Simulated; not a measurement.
**Single-point calculation, with input and output: TiOs**

TiOs (P1, 4 atoms in the cell), computed with DFT, PBEsol, plane waves, PAW, no spin polarisation.

The structure derives from an entry of the Crystallography Open Database. Figures and captions count atoms from 1; the log counts them from 0 in places.

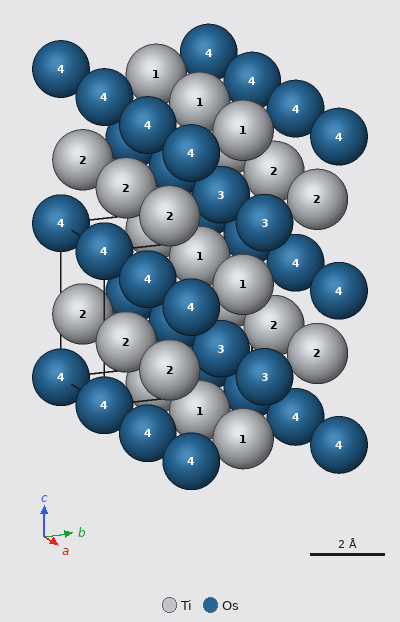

**Figure 1.** The input geometry (spheres-only view of the cell of the calculation, repeated 3 × 1 × 2, seen slightly off an axis; atoms are numbered from 1 in the order of the input).

### The input
```yaml
crystal:
  lattice:
    - [-3.0620687101, 0.0, 0.0]
    - [0.0, 3.0620687101, 3.0620687101]
    - [0.0, 3.0620687101, -3.0620687101]
  atoms:
    - { symbol: Ti, position: [0.5001221669, 0.4995629293, 0.0032266298] }
    - { symbol: Ti, position: [0.4982169553, 0.0028802108, 0.5014185887] }
    - { symbol: Os, position: [-0.00030206, 0.4968973301, 0.4950468588] }
    - { symbol: Os, position: [0.0019629378, 0.0006595298, 0.0003079226] }
basis:
  ecutwfc: 420
kpoints:
  mp_grid: { grid: [12, 8, 8] }
hamiltonian:
  xc: pbesol
scf:
  occupations: { method: tetrahedron }
  initial_density: { chi_scale: 0.0 }
output:
  forces: true
  eigenvalues: true
  stress: true
```

Run on 1 thread of Intel Xeon @ 2.50GHz (Skylake/Cascade Lake), 64 GiB of memory available, shared host.

Command:
```bash
dft run input.yaml --threads 1 --pin off --max-ram 2560MiB --backend cpu --events-out ev --progress --plain --runs-dir out
```

### Output
```
Warning: output.forces, output.stress, relax.cell or npt_langevin: where a Kohn–Sham band that disperses or a degenerate level is filled in part under the method tetrahedron, the forces or the stress that this run publishes need not agree with its energy (scf.occupations.method in the input reference, under Limitations); prefer a smearing scheme for the forces or the stress
Engine: dft, x86_64-unknown-linux-gnu
Pseudopotentials: kind: paw
Pseudopotential: Ti, paw, valence charge 12, recommended cutoff 420 eV (normal), Ti.paw
Pseudopotential: Os, paw, valence charge 16, recommended cutoff 420 eV (normal), Os.paw
Functional definition: PBEsol
  exchange = pbesol_x
  correlation = pbesol_c
Crystal: 4 atoms, lattice volume = 57.422 Å³
Basis set: ecut = 420 eV, 1139 PW (Γ), exchange–correlation on 48×60×60 points (8 copies of the dense FFT grid, shifted against one another)
Bands: 34, of which v1, the nominal top of the filled ones, is band 28 counted from 1 (27 counted from 0)
Symmetry: 1 space group operations
Space group: P1 (ITA 1), of the structure as read, at distance tolerance 3.9e-5 Å
k-points: 388 of 768 (time reversal used)
Non-local potential: Ti, projectors of the file, l = 0: 3, l = 1: 2, l = 2: 3, l = 3: 1
Non-local potential: Os, projectors of the file, l = 0: 3, l = 1: 2, l = 2: 2, l = 3: 1
PAW form: soft (Blöchl's): semilocal exchange-correlation on the pseudo side does not see the compensation charge
PAW frozen core: Ti, regenerated for the run's functional, and the local potential with it (the file was generated under x = pbe(κ = 0.804, μ = 0.2195149727645171), c = pbe(β = 0.06672455060314922))
PAW frozen core: Os, regenerated for the run's functional, and the local potential with it (the file was generated under x = pbe(κ = 0.804, μ = 0.2195149727645171), c = pbe(β = 0.06672455060314922))
PAW one-centre angular grid: Ti, 590 points (default); XC on 64 Gauss nodes
PAW one-centre angular grid: Os, 590 points (default); XC on 64 Gauss nodes
Initial density: superposition of atomic densities (chi_scale 0, normalization cell)
Initial wavefunctions: pseudopotential atomic-orbital guess
Functional: x = pbesol(κ = 0.804, μ = 0.12345679012345678), c = pbesol(β = 0.046)
SCF iter   1: F=—  HF=-27453.813574 eV  |F-HF|=—  |Δ(HF+E_count)|=         —  Δρ=8.29e-2  dr2=3.49e0  ethr=3.10e-3  ⟨swp⟩=3.3  Hψ=40263  notcnv=0
preconditioner: auto → Kerker (q_TF=auto, 2.717 Å⁻¹)  [metal: no gap  n_scr=18 (ndim 8)  ℏωp=24.0 eV  f_vac=0.000]
SCF iter   2: F=—  HF=-27452.916422 eV  |F-HF|=—  |Δ(HF+E_count)|=   8.97e-1  Δρ=4.02e-2  dr2=7.27e-1  ethr=3.10e-3  ⟨swp⟩=2.6  Hψ=25368  notcnv=0  defer=546
SCF iter   3: F=—  HF=-27452.752156 eV  |F-HF|=—  |Δ(HF+E_count)|=   1.64e-1  Δρ=1.90e-2  dr2=2.05e-1  ethr=1.30e-3  ⟨swp⟩=2.2  Hψ=18687  notcnv=0  defer=546
SCF iter   4: F=—  HF=-27452.722811 eV  |F-HF|=—  |Δ(HF+E_count)|=   2.93e-2  Δρ=4.86e-3  dr2=7.92e-3  ethr=3.66e-4  ⟨swp⟩=2.4  Hψ=20230  notcnv=0  defer=546
SCF iter   5: F=—  HF=-27452.723590 eV  |F-HF|=—  |Δ(HF+E_count)|=   7.79e-4  Δρ=6.85e-4  dr2=1.41e-4  ethr=1.41e-5  ⟨swp⟩=2.8  Hψ=22642  notcnv=0  defer=532
SCF iter   6: F=—  HF=-27452.723655 eV  |F-HF|=—  |Δ(HF+E_count)|=   6.44e-5  Δρ=1.15e-4  dr2=7.09e-6  ethr=2.53e-7  ⟨swp⟩=2.3  Hψ=17995  notcnv=0  defer=532
SCF iter   7: F=—  HF=-27452.723589 eV  |F-HF|=—  |Δ(HF+E_count)|=   6.54e-5  Δρ=6.55e-5  dr2=4.50e-6  ethr=1.27e-8  ⟨swp⟩=3.2  Hψ=21105  notcnv=0  defer=532
SCF iter   8: F=—  HF=-27452.723590 eV  |F-HF|=—  |Δ(HF+E_count)|=   5.54e-7  Δρ=2.54e-5  dr2=6.30e-7  ethr=8.03e-9  ⟨swp⟩=3.0  Hψ=18410  notcnv=0  defer=532
SCF iter   9: F=-27452.723594 eV  HF=-27452.723594 eV  |F-HF|=5.73e-8  |Δ(HF+E_count)|=   3.66e-6  Δρ=7.82e-6  dr2=6.29e-8  ethr=1.79e-10  ⟨swp⟩=6.7  Hψ=47757  notcnv=0
SCF 1 converged in 9 iterations: F = -27452.723594 eV  dr2 = 6.29e-8
  greatest PAW one-centre occupation: 1.000 electrons in one spin orbital (limit 2), on the Os atom at site 3 (counted from 0), in its partial waves of l = 0
```

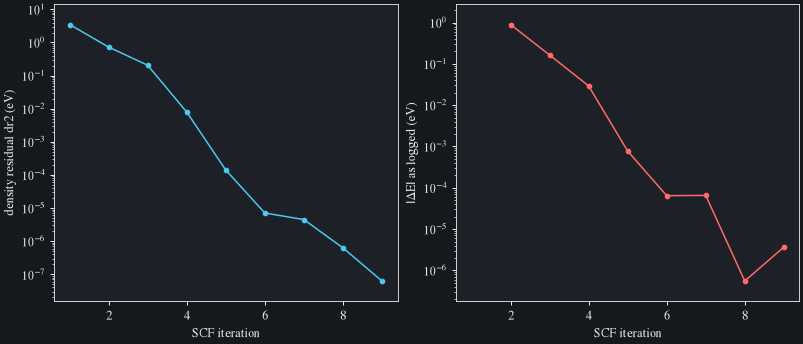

**Figure 2.** Convergence of the self-consistent field: density residual dr2 and size of the energy change against the SCF iteration. The residual falls at every step.

```
SCF converged after 9 iterations
Stability not checked: this state was not tested for a lower state beside it, because cold or Methfessel-Paxton smearing, or corrected tetrahedra, fill the levels in a way that the test cannot read (fill_not_monotonic; see scf.lower_state_search)
Free energy (F): -27452.723594 eV
Harris-Foulkes:  -27452.723594 eV  (|F-HF|=5.73e-8)
Internal energy: -27452.723439 eV  (E = F + TS)
E sigma→0 (E₀):  -27452.723594 eV
Entropy (-TS):   -0.000154 eV (-0.039 meV/atom)
Fermi energy:    20.586449 eV
--- Per-component energies (eV) ---
  E_band       = -433.622427
  E_kinetic    = 1674.748146
  E_local      = -3113.182729  (includes V_loc(G=0)·N_el)
  E_nonlocal   = 17.358756
  E_hartree    = 1282.903394
  E_xc         = -727.187496
  E_vxc        = -814.956350  (∫ρ·V_xc dr)
  E_paw        = -19803.699286  (= ΣΔE_a)
  E_vpaw       = -763.396430  (= ΣTr[D̂ρ^β])
  E_aug_tail   = 0.000057  (compensation charges beyond the density's cutoff)
  E_ewald      = -6784.438916
  E_core_change = 0.774635  (= ΣΔE_core)
  E_smearing   = -0.000154  (= −TS)
  E_closure    = 0.000000  (closes the sum)
  Σ components = -27452.723594   (vs F -27452.723594, Δ=0.00e0)
--- Forces (eV/Å), atoms counted from 1 ---
  atom   1  Ti    -0.01197567    -0.13572651     0.26293629
  atom   2  Ti    -0.06373267    -0.18517179    -0.16317930
  atom   3  Os    -0.01098638     0.50036047    -0.08477474
  atom   4  Os     0.08669136    -0.17946326    -0.01498541
  max |Σ_I F_I| component: 3.35e-6 eV/Å
--- Stress (GPa, compression-positive) ---
        0.307386       0.005619       0.003225
        0.005619       0.278925      -0.011318
        0.003225      -0.011318       0.229883
  P = ⅓ Tr σ = 0.2721 GPa (2.721 kbar)
--- Band table (eV; the first three rows and the last of 388) ---
  k-point 0: bands = ["-65.3214", "-65.3090", "-36.0775", "-36.0308", "-24.8447", "-24.8442", "-24.6882", "-24.6877", "-24.6876", "-24.6529", "-12.5226", "-12.5225", "-12.3280", "-12.3275", "-12.3273", "-12.3019", "11.9855", "14.9241", "15.1750", "15.1832", "15.1853", "17.3581", "17.3591", "19.2492", "19.2512", "19.2544", "21.5335", "21.5510", "21.7796", "21.8620", "22.4908", "22.4992", "22.8164", "23.6081"]
  k-point 1: bands = ["-65.3209", "-65.3095", "-36.0761", "-36.0330", "-24.8385", "-24.8365", "-24.6938", "-24.6918", "-24.6862", "-24.6540", "-12.5213", "-12.5155", "-12.3414", "-12.3355", "-12.3275", "-12.3041", "12.1601", "14.9618", "15.2781", "15.2916", "15.3089", "17.4192", "17.5099", "19.1662", "19.2131", "19.3670", "20.4408", "20.7766", "21.9467", "22.3822", "22.4952", "22.6009", "22.6898", "23.9018"]
  k-point 2: bands = ["-65.3196", "-65.3108", "-36.0720", "-36.0391", "-24.8218", "-24.8148", "-24.7106", "-24.7038", "-24.6821", "-24.6574", "-12.5151", "-12.4952", "-12.3777", "-12.3573", "-12.3277", "-12.3098", "12.6595", "14.9742", "15.5394", "15.6409", "15.6729", "17.5961", "17.9503", "18.9278", "19.0533", "19.2078", "19.6348", "19.6649", "21.7022", "22.1445", "22.4526", "22.5098", "22.7678", "22.8852"]
  k-point 387: bands = ["-65.3098", "-65.3084", "-36.0313", "-36.0303", "-24.8449", "-24.8447", "-24.8443", "-24.8427", "-24.6535", "-24.6530", "-12.5228", "-12.5224", "-12.5222", "-12.5216", "-12.3028", "-12.3018", "14.9225", "14.9250", "15.1755", "15.1777", "17.3581", "17.3600", "17.3626", "17.3631", "21.5295", "21.5463", "21.5482", "21.5502", "21.7598", "21.7790", "21.8654", "21.8693", "22.8092", "22.8151"]
```

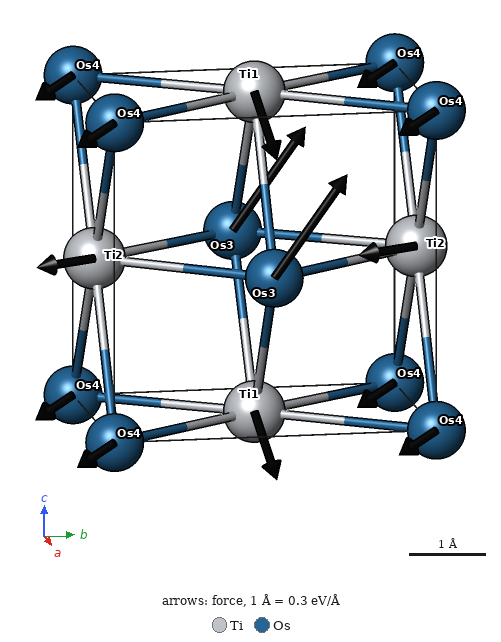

**Figure 3.** Forces on the atoms as black arrows (ball-and-stick view of the cell of the calculation, seen slightly off an axis; atoms are numbered from 1 in the order of the input). The largest act on Os3 (0.51 eV/Å); Ti1 (0.30 eV/Å); Ti2 (0.25 eV/Å); Os4 (0.20 eV/Å). The geometry is not a stationary point of this energy.

### Summary

```tsv
quantity	value
outcome	converged
space group (tolerance 0.01 Å)	P1 (1)
electrons treated	56
free energy	−27452.7236 eV
Fermi energy	20.586 eV
gap on the k-point mesh	none (metallic)
pressure	0.27 GPa
largest force (length of the vector)	0.508 eV/Å
wall time	73 s
peak memory	0.81 GiB
```

### Remarks

Settings chosen away from the usual ones: scf.initial_density.chi_scale set to 0.0; scf.occupations.width removed; scf.occupations.method set to tetrahedron (from gaussian). Warnings of the run: forces and stress from tetrahedron occupations may miss the slope of the energy. Spin–orbit coupling is left out, which matters for Os.
